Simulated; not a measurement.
**RbBH₄: geometry relaxation (part 1 of 2)**

- system: RbBH₄ (P1, 6 atoms in the cell)
- method: DFT PBE+D3(BJ), scalar-relativistic, plane waves, PAW, no spin polarisation

The structure derives from a Materials Project entry. It belongs to a series of runs on one base structure; here: one molecular ion turned at random, relaxed. Figures and captions count atoms from 1; the log counts them from 0 in places.

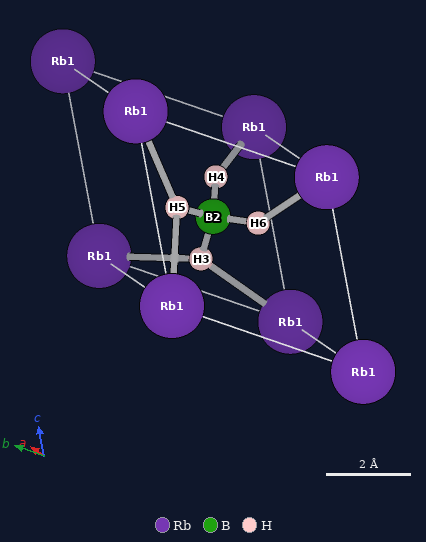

The structure as given in the input (ball-and-stick view of the cell of the calculation, set on other vectors, seen at an oblique angle; atoms are numbered from 1 in the order of the input).

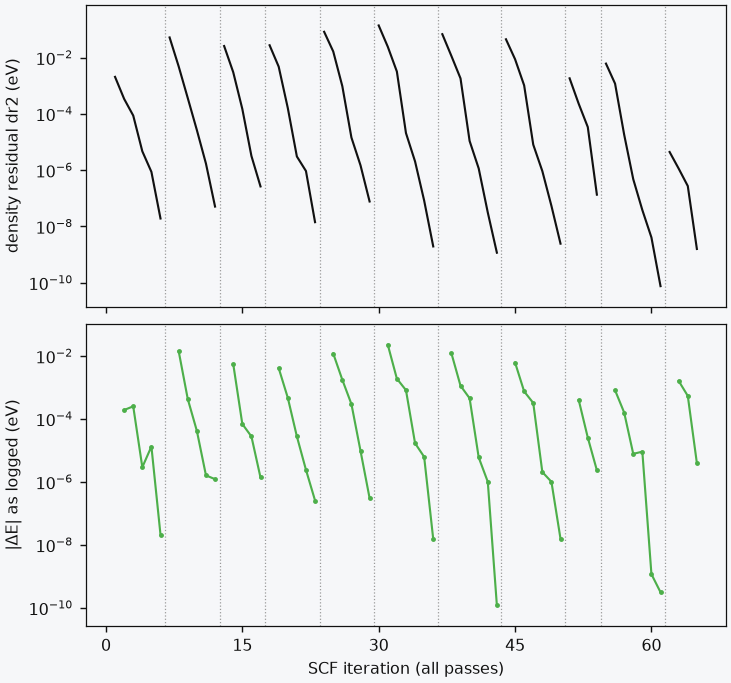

Convergence of the self-consistent field: density residual dr2 and size of the energy change against the SCF iteration. The dotted lines part the SCF passes of the relaxation: geometry steps, rejected trials and re-solves on a re-selected basis. The 11 passes take 4 to 7 iterations each, 65 in all.

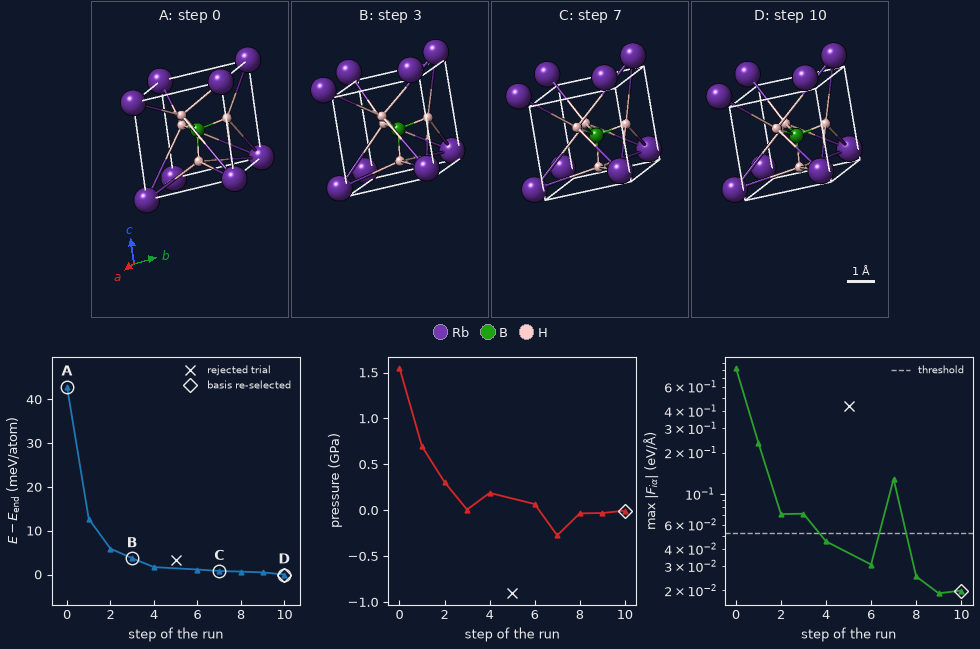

Frames of the relaxation (ball-and-stick view of the cell of the calculation, set on other vectors, seen slightly off an axis) above the curves, on which the letters mark them (the first geometry is step 0 here and step 1 in the log).

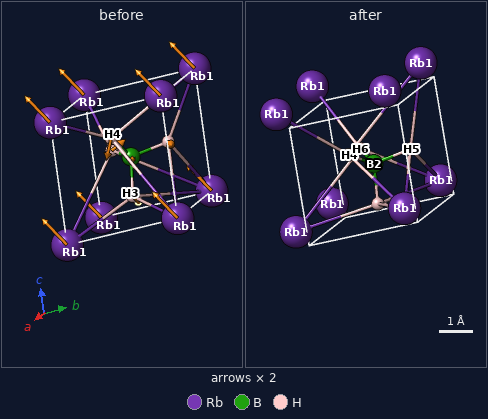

Before (left) and after (right) the relaxation, at one scale (ball-and-stick view of the cell of the calculation, set on other vectors, seen slightly off an axis). The orange arrows give the displacements (without the part carried along by the change of the cell), magnified 2 times. Rb1 moves most relative to the cell: 0.58 Å. Largest moves by element: Rb 0.58 Å, H 0.40 Å, B 0.10 Å. The drawn cell changes as follows: a 4.870 → 5.178 Å (+6.3 %), b 4.870 → 4.916 Å (+0.9 %), c 4.870 → 4.860 Å (−0.2 %), α 60.0° → 59.6°, β 60.0° → 57.0°, γ 60.0° → 57.9°; the volume changes by +2.4 %. Among the contacts that change: Rb1–H4 3.555 → 2.934 Å, Rb1–H6 3.471 → 2.923 Å, Rb1–H5 3.498 → 3.028 Å, Rb1–H3 3.404 → 3.017 Å. Among the angles that change: Rb1–H3–B2 114.9° → 89.8°, Rb1–H5–Rb1 98.8° → 122.1°, Rb1–H4–Rb1 119.1° → 97.9°. The space group stays P1 (No. 1). After 9 geometry steps the energy has fallen by 42.4 meV per atom. The largest force component goes from 0.83 to 0.02 eV/Å. Pressure: 1.55 GPa at the start and 0.00 GPa at the end. The line search rejected the trial step at point 5 (counted from 0) and went back. A last SCF at the same geometry on a re-selected plane-wave basis shifts the energy by −0.5 meV per atom. (Atoms are counted from 1 in the order of the input.)

The input and output of the run follow.

Input file:
```yaml
crystal:
  lattice:
    - [0.0, 3.4435950106, 3.4435950106]
    - [3.4435950106, 0.0, 3.4435950106]
    - [3.4435950106, 3.4435950106, 0.0]
  atoms:
    - { symbol: Rb, position: [0.0, 0.0, 0.0] }
    - { symbol: B, position: [0.5, 0.5, 0.5] }
    - { symbol: H, position: [0.5375919985, 0.5373524897, 0.2160492443] }
    - { symbol: H, position: [0.3941756668, 0.2646458431, 0.7047086573] }
    - { symbol: H, position: [0.7709497004, 0.4397354881, 0.5127259081] }
    - { symbol: H, position: [0.2972826343, 0.7582661791, 0.5665161903] }
basis:
  ecutwfc: 420
kpoints:
  mp_grid: { grid: [6, 6, 6] }
hamiltonian:
  xc: pbe
  dispersion: d3bj
scf:
  occupations: { method: gaussian, width: 0.1 }
output:
  forces: true
  stress: true
  eigenvalues: true
relax:
  adjacent_minimum: "off"
  f_tol: 0.052
  max_steps: 70
  cell: { stress_tol: 0.4 }
```

Command:
```bash
dft run input.yaml --threads 2 --pin off --max-ram 5120MiB --backend cpu --events-out ev --progress --plain --runs-dir out
```

What the program printed:
```
Engine: dft, x86_64-unknown-linux-gnu
Pseudopotentials: kind: paw
Pseudopotential: Rb, paw, valence charge 9, recommended cutoff 420 eV (normal), Rb.paw
Pseudopotential: B, paw, valence charge 3, recommended cutoff 420 eV (normal), B.paw
Pseudopotential: H, paw, valence charge 1, recommended cutoff 420 eV (normal), H.paw
Functional definition: PBE
  parameter kappa = 0.804
  parameter beta = 0.06672455060314922
  exchange = pbe_x(kappa = kappa, mu = beta*pi^2/3)
  correlation = pbe_c(beta = beta)
Crystal: 6 atoms, lattice volume = 81.671 Å³
Basis set: ecut = 420 eV, 1639 PW (Γ), exchange–correlation on 72×72×72 points (8 copies of the dense FFT grid, shifted against one another)
Bands: 14, of which v1, the nominal top of the filled ones, is band 8 counted from 1 (7 counted from 0)
Symmetry: 1 space group operations
Space group: P1 (ITA 1), of the structure as read, at distance tolerance 4.3e-5 Å
k-points: 112 of 216 (time reversal used)
Non-local potential: Rb, projectors of the file, l = 0: 3, l = 1: 2, l = 2: 2
Non-local potential: B, projectors of the file, l = 0: 2, l = 1: 2, l = 2: 1
Non-local potential: H, projectors of the file, l = 0: 2, l = 1: 1
PAW form: soft (Blöchl's): semilocal exchange-correlation on the pseudo side does not see the compensation charge
PAW one-centre angular grid: Rb, 110 points (default); XC on 64 Gauss nodes
PAW one-centre angular grid: B, 110 points (default); XC on 64 Gauss nodes
PAW one-centre angular grid: H, 110 points (default); XC on 64 Gauss nodes
Initial density: superposition of atomic densities (neutral atoms: chi_scale 0, normalization atom), corrected by the library's trained network
Initial wavefunctions: pseudopotential atomic-orbital guess
Functional: x = pbe(κ = 0.804, μ = 0.2195149727645171), c = pbe(β = 0.06672455060314922)
SCF iter   1: F=—  HF=-3489.269160 eV  |F-HF|=—  |Δ(HF+E_count)|=         —  Δρ=1.25e-3  dr2=2.05e-3  ethr=1.77e-3  ⟨swp⟩=6.1  Hψ=10901  notcnv=0
preconditioner: auto → none  [insulator: Δε(μ)=6.165 eV  Ē_g=13.342 eV  σ=0.100 eV  W_gap=1.00  n_scr=14 (ndim 8)  ℏωp=15.4 eV  f_vac=0.079  D(μ)=0.00/eV (n_scr^D=0)  ε∞_Penn≈2.3]
SCF iter   2: F=—  HF=-3489.269351 eV  |F-HF|=—  |Δ(HF+E_count)|=   1.91e-4  Δρ=5.38e-4  dr2=3.38e-4  ethr=1.28e-5  ⟨swp⟩=2.0  Hψ=3248  notcnv=0
SCF iter   3: F=—  HF=-3489.269601 eV  |F-HF|=—  |Δ(HF+E_count)|=   2.50e-4  Δρ=2.87e-4  dr2=8.63e-5  ethr=2.12e-6  ⟨swp⟩=2.0  Hψ=2193  notcnv=0
SCF iter   4: F=—  HF=-3489.269598 eV  |F-HF|=—  |Δ(HF+E_count)|=   2.90e-6  Δρ=9.57e-5  dr2=4.63e-6  ethr=5.39e-7  ⟨swp⟩=2.0  Hψ=1833  notcnv=0
SCF iter   5: F=—  HF=-3489.269611 eV  |F-HF|=—  |Δ(HF+E_count)|=   1.32e-5  Δρ=2.60e-5  dr2=8.60e-7  ethr=2.89e-8  ⟨swp⟩=2.0  Hψ=2193  notcnv=0
SCF iter   6: F=-3489.269611 eV  HF=-3489.269611 eV  |F-HF|=3.07e-8  |Δ(HF+E_count)|=   2.07e-8  Δρ=5.21e-6  dr2=1.89e-8  ethr=6.25e-10  ⟨swp⟩=7.5  Hψ=9213  notcnv=0
SCF 1 converged in 6 iterations: F = -3489.269611 eV  dr2 = 1.89e-8
  greatest PAW one-centre occupation: 0.973 electrons in one spin orbital (limit 2), on the Rb atom at site 0 (counted from 0), in its partial waves of l = 0
relax step   1: F+E_penalty+E_count = -3489.26961102 eV  Δ(F+E_penalty+E_count) = +0.000e0 eV  max|allowed force component| = 8.252e-1 eV/Å  Δτ_max = 0.0000 Å  P = +1.552 GPa  Ω = 81.671 Å³  (6 SCF iters, dr2 threshold 1.00e-7 eV, accepted)
Crystal: 6 atoms, lattice volume = 84.016 Å³
Initial density: handed on by an earlier stage of this run
Initial wavefunctions: those handed on with the density
iter 1 solved again at ethr=3.22e-4 eV; its pass at ethr=3.10e-3 eV (dr2=5.16e-2 eV) is discarded
SCF iter   1: F=—  HF=-3489.465419 eV  |F-HF|=—  |Δ(HF+E_count)|=         —  Δρ=8.76e-3  dr2=5.17e-2  ethr=3.22e-4  ⟨swp⟩=1.0  Hψ=12699  notcnv=0
preconditioner: auto → none  [insulator: Δε(μ)=6.191 eV  Ē_g=13.312 eV  σ=0.100 eV  W_gap=1.00  n_scr=14 (ndim 8)  ℏωp=15.2 eV  f_vac=0.087  D(μ)=0.00/eV (n_scr^D=0)  ε∞_Penn≈2.3]
SCF iter   2: F=—  HF=-3489.451306 eV  |F-HF|=—  |Δ(HF+E_count)|=   1.41e-2  Δρ=3.43e-3  dr2=4.81e-3  ethr=3.22e-4  ⟨swp⟩=2.6  Hψ=2211  notcnv=0
SCF iter   3: F=—  HF=-3489.450880 eV  |F-HF|=—  |Δ(HF+E_count)|=   4.26e-4  Δρ=9.45e-4  dr2=3.60e-4  ethr=3.01e-5  ⟨swp⟩=2.0  Hψ=2076  notcnv=0
SCF iter   4: F=—  HF=-3489.450922 eV  |F-HF|=—  |Δ(HF+E_count)|=   4.14e-5  Δρ=1.90e-4  dr2=2.63e-5  ethr=2.25e-6  ⟨swp⟩=2.0  Hψ=1984  notcnv=0
SCF iter   5: F=—  HF=-3489.450923 eV  |F-HF|=—  |Δ(HF+E_count)|=   1.60e-6  Δρ=5.92e-5  dr2=1.69e-6  ethr=1.64e-7  ⟨swp⟩=2.0  Hψ=2016  notcnv=0
SCF iter   6: F=-3489.450924 eV  HF=-3489.450924 eV  |F-HF|=2.91e-8  |Δ(HF+E_count)|=   1.21e-6  Δρ=9.59e-6  dr2=5.02e-8  ethr=3.75e-9  ⟨swp⟩=8.0  Hψ=9451  notcnv=0
SCF 2 converged in 6 iterations: F = -3489.450924 eV  dr2 = 5.02e-8
relax step   2: F+E_penalty+E_count = -3489.45092444 eV  Δ(F+E_penalty+E_count) = -1.813e-1 eV  max|allowed force component| = 2.353e-1 eV/Å  Δτ_max = 0.1949 Å  P = +0.695 GPa  Ω = 84.016 Å³  energy of the carried Pulay correction = -1.735e-3 eV  (6 SCF iters, dr2 threshold 6.00e-7 eV, accepted)
Crystal: 6 atoms, lattice volume = 83.479 Å³
Basis set: ecut = 420 eV, 1623 PW (Γ), exchange–correlation on 72×72×72 points (8 copies of the dense FFT grid, shifted against one another)
iter 1 solved again at ethr=1.64e-4 eV; its pass at ethr=3.10e-3 eV (dr2=2.62e-2 eV) is discarded
SCF iter   1: F=—  HF=-3489.497326 eV  |F-HF|=—  |Δ(HF+E_count)|=         —  Δρ=6.88e-3  dr2=2.56e-2  ethr=1.64e-4  ⟨swp⟩=2.1  Hψ=13261  notcnv=0
preconditioner: auto → none  [insulator: Δε(μ)=6.324 eV  Ē_g=13.318 eV  σ=0.100 eV  W_gap=1.00  n_scr=14 (ndim 8)  ℏωp=15.2 eV  f_vac=0.067  D(μ)=0.00/eV (n_scr^D=0)  ε∞_Penn≈2.3]
SCF iter   2: F=—  HF=-3489.491798 eV  |F-HF|=—  |Δ(HF+E_count)|=   5.53e-3  Δρ=2.94e-3  dr2=3.00e-3  ethr=1.60e-4  ⟨swp⟩=2.7  Hψ=2317  notcnv=0
SCF iter   3: F=—  HF=-3489.491730 eV  |F-HF|=—  |Δ(HF+E_count)|=   6.86e-5  Δρ=6.54e-4  dr2=1.48e-4  ethr=1.88e-5  ⟨swp⟩=1.2  Hψ=1718  notcnv=0
SCF iter   4: F=—  HF=-3489.491757 eV  |F-HF|=—  |Δ(HF+E_count)|=   2.76e-5  Δρ=8.43e-5  dr2=3.17e-6  ethr=9.25e-7  ⟨swp⟩=2.2  Hψ=2375  notcnv=0
SCF iter   5: F=-3489.491759 eV  HF=-3489.491759 eV  |F-HF|=1.17e-8  |Δ(HF+E_count)|=   1.37e-6  Δρ=1.98e-5  dr2=2.61e-7  ethr=3.75e-9  ⟨swp⟩=7.8  Hψ=9000  notcnv=0
SCF 3 converged in 5 iterations: F = -3489.491759 eV  dr2 = 2.61e-7
relax step   3: F+E_penalty+E_count = -3489.49175879 eV  Δ(F+E_penalty+E_count) = -4.083e-2 eV  max|allowed force component| = 7.165e-2 eV/Å  Δτ_max = 0.1496 Å  P = +0.307 GPa  Ω = 83.479 Å³  energy of the carried Pulay correction = -1.342e-3 eV  (5 SCF iters, dr2 threshold 6.00e-7 eV, accepted)
Crystal: 6 atoms, lattice volume = 83.709 Å³
Basis set: ecut = 420 eV, 1641 PW (Γ), exchange–correlation on 72×72×72 points (8 copies of the dense FFT grid, shifted against one another)
iter 1 solved again at ethr=1.70e-4 eV; its pass at ethr=3.10e-3 eV (dr2=2.72e-2 eV) is discarded
SCF iter   1: F=—  HF=-3489.509522 eV  |F-HF|=—  |Δ(HF+E_count)|=         —  Δρ=7.97e-3  dr2=2.73e-2  ethr=1.70e-4  ⟨swp⟩=1.0  Hψ=12376  notcnv=0
preconditioner: auto → none  [insulator: Δε(μ)=6.237 eV  Ē_g=13.308 eV  σ=0.100 eV  W_gap=1.00  n_scr=14 (ndim 8)  ℏωp=15.2 eV  f_vac=0.069  D(μ)=0.00/eV (n_scr^D=0)  ε∞_Penn≈2.3]
SCF iter   2: F=—  HF=-3489.505426 eV  |F-HF|=—  |Δ(HF+E_count)|=   4.10e-3  Δρ=3.59e-3  dr2=4.73e-3  ethr=1.70e-4  ⟨swp⟩=1.0  Hψ=1568  notcnv=0
SCF iter   3: F=—  HF=-3489.504956 eV  |F-HF|=—  |Δ(HF+E_count)|=   4.70e-4  Δρ=5.27e-4  dr2=1.61e-4  ethr=2.95e-5  ⟨swp⟩=1.1  Hψ=1586  notcnv=0
SCF iter   4: F=—  HF=-3489.504929 eV  |F-HF|=—  |Δ(HF+E_count)|=   2.77e-5  Δρ=8.41e-5  dr2=3.03e-6  ethr=1.01e-6  ⟨swp⟩=2.1  Hψ=2299  notcnv=0
SCF iter   5: F=—  HF=-3489.504931 eV  |F-HF|=—  |Δ(HF+E_count)|=   2.40e-6  Δρ=2.67e-5  dr2=9.21e-7  ethr=3.75e-9  ⟨swp⟩=8.0  Hψ=9190  notcnv=0
SCF iter   6: F=-3489.504931 eV  HF=-3489.504931 eV  |F-HF|=7.45e-10  |Δ(HF+E_count)|=   2.54e-7  Δρ=4.57e-6  dr2=1.40e-8  ethr=3.75e-9  ⟨swp⟩=5.9  Hψ=6191  notcnv=0
SCF 4 converged in 6 iterations: F = -3489.504931 eV  dr2 = 1.40e-8
relax step   4: F+E_penalty+E_count = -3489.50493081 eV  Δ(F+E_penalty+E_count) = -1.317e-2 eV  max|allowed force component| = 7.208e-2 eV/Å  Δτ_max = 0.0988 Å  P = +0.007 GPa  Ω = 83.709 Å³  energy of the carried Pulay correction = -1.511e-3 eV  (6 SCF iters, dr2 threshold 6.00e-7 eV, accepted)
Crystal: 6 atoms, lattice volume = 83.458 Å³
Basis set: ecut = 420 eV, 1627 PW (Γ), exchange–correlation on 72×72×72 points (8 copies of the dense FFT grid, shifted against one another)
iter 1 solved again at ethr=5.03e-4 eV; its pass at ethr=3.10e-3 eV (dr2=8.04e-2 eV) is discarded
SCF iter   1: F=—  HF=-3489.530915 eV  |F-HF|=—  |Δ(HF+E_count)|=         —  Δρ=1.42e-2  dr2=8.21e-2  ethr=5.03e-4  ⟨swp⟩=1.0  Hψ=12322  notcnv=0
preconditioner: auto → none  [insulator: Δε(μ)=6.241 eV  Ē_g=13.336 eV  σ=0.100 eV  W_gap=1.00  n_scr=14 (ndim 8)  ℏωp=15.2 eV  f_vac=0.066  D(μ)=0.00/eV (n_scr^D=0)  ε∞_Penn≈2.3]
SCF iter   2: F=—  HF=-3489.519060 eV  |F-HF|=—  |Δ(HF+E_count)|=   1.19e-2  Δρ=6.62e-3  dr2=1.64e-2  ethr=5.03e-4  ⟨swp⟩=1.0  Hψ=1568  notcnv=0
SCF iter   3: F=—  HF=-3489.517325 eV  |F-HF|=—  |Δ(HF+E_count)|=   1.74e-3  Δρ=8.82e-4  dr2=9.56e-4  ethr=1.03e-4  ⟨swp⟩=2.0  Hψ=1996  notcnv=0
SCF iter   4: F=—  HF=-3489.517030 eV  |F-HF|=—  |Δ(HF+E_count)|=   2.95e-4  Δρ=1.85e-4  dr2=1.43e-5  ethr=5.98e-6  ⟨swp⟩=2.0  Hψ=2015  notcnv=0
SCF iter   5: F=—  HF=-3489.517039 eV  |F-HF|=—  |Δ(HF+E_count)|=   9.62e-6  Δρ=5.05e-5  dr2=1.47e-6  ethr=8.95e-8  ⟨swp⟩=2.2  Hψ=2313  notcnv=0
SCF iter   6: F=-3489.517040 eV  HF=-3489.517040 eV  |F-HF|=1.95e-8  |Δ(HF+E_count)|=   3.02e-7  Δρ=1.13e-5  dr2=7.61e-8  ethr=2.03e-9  ⟨swp⟩=7.0  Hψ=8758  notcnv=0
SCF 5 converged in 6 iterations: F = -3489.517040 eV  dr2 = 7.61e-8
relax step   5: F+E_penalty+E_count = -3489.51703958 eV  Δ(F+E_penalty+E_count) = -1.211e-2 eV  max|allowed force component| = 4.541e-2 eV/Å  Δτ_max = 0.1280 Å  P = +0.189 GPa  Ω = 83.458 Å³  energy of the carried Pulay correction = -1.327e-3 eV  (6 SCF iters, dr2 threshold 3.25e-7 eV, accepted)
Crystal: 6 atoms, lattice volume = 83.397 Å³
iter 1 solved again at ethr=8.93e-4 eV; its pass at ethr=3.10e-3 eV (dr2=1.43e-1 eV) is discarded
SCF iter   1: F=—  HF=-3489.532977 eV  |F-HF|=—  |Δ(HF+E_count)|=         —  Δρ=1.75e-2  dr2=1.38e-1  ethr=8.93e-4  ⟨swp⟩=1.0  Hψ=12522  notcnv=0
preconditioner: auto → none  [insulator: Δε(μ)=6.049 eV  Ē_g=13.253 eV  σ=0.100 eV  W_gap=1.00  n_scr=14 (ndim 8)  ℏωp=15.2 eV  f_vac=0.060  D(μ)=0.00/eV (n_scr^D=0)  ε∞_Penn≈2.3]
SCF iter   2: F=—  HF=-3489.510307 eV  |F-HF|=—  |Δ(HF+E_count)|=   2.27e-2  Δρ=7.93e-3  dr2=2.42e-2  ethr=8.64e-4  ⟨swp⟩=2.6  Hψ=2077  notcnv=0
SCF iter   3: F=—  HF=-3489.508421 eV  |F-HF|=—  |Δ(HF+E_count)|=   1.89e-3  Δρ=1.85e-3  dr2=3.17e-3  ethr=1.52e-4  ⟨swp⟩=2.1  Hψ=1972  notcnv=0
SCF iter   4: F=—  HF=-3489.507605 eV  |F-HF|=—  |Δ(HF+E_count)|=   8.16e-4  Δρ=2.35e-4  dr2=2.06e-5  ethr=1.98e-5  ⟨swp⟩=2.0  Hψ=2015  notcnv=0
SCF iter   5: F=—  HF=-3489.507622 eV  |F-HF|=—  |Δ(HF+E_count)|=   1.68e-5  Δρ=6.87e-5  dr2=2.02e-6  ethr=1.29e-7  ⟨swp⟩=2.6  Hψ=2642  notcnv=0
SCF iter   6: F=—  HF=-3489.507628 eV  |F-HF|=—  |Δ(HF+E_count)|=   6.20e-6  Δρ=9.95e-6  dr2=8.23e-8  ethr=1.26e-8  ⟨swp⟩=2.5  Hψ=2467  notcnv=0
SCF iter   7: F=-3489.507628 eV  HF=-3489.507628 eV  |F-HF|=4.91e-11  |Δ(HF+E_count)|=   1.51e-8  Δρ=1.73e-6  dr2=1.92e-9  ethr=2.40e-11  ⟨swp⟩=5.7  Hψ=9506  notcnv=0
SCF 6 converged in 7 iterations: F = -3489.507628 eV  dr2 = 1.92e-9
relax step   6: F+E_penalty+E_count = -3489.50762825 eV  Δ(F+E_penalty+E_count) = +9.411e-3 eV  max|allowed force component| = 4.360e-1 eV/Å  Δτ_max = 0.1617 Å  P = -0.905 GPa  Ω = 83.397 Å³  energy of the carried Pulay correction = -1.282e-3 eV  (7 SCF iters, rejected (line search))
Crystal: 6 atoms, lattice volume = 83.686 Å³
Basis set: ecut = 420 eV, 1629 PW (Γ), exchange–correlation on 72×72×72 points (8 copies of the dense FFT grid, shifted against one another)
iter 1 solved again at ethr=3.98e-4 eV; its pass at ethr=3.10e-3 eV (dr2=6.36e-2 eV) is discarded
```

The PBE+D3(BJ) cell relaxation behind this (6 atoms in its input) took 53 s of wall time on 2 threads of Intel Xeon Platinum 8488C (Sapphire Rapids), with a peak memory of 0.54 GiB. The host was shared, and the program was a development build.
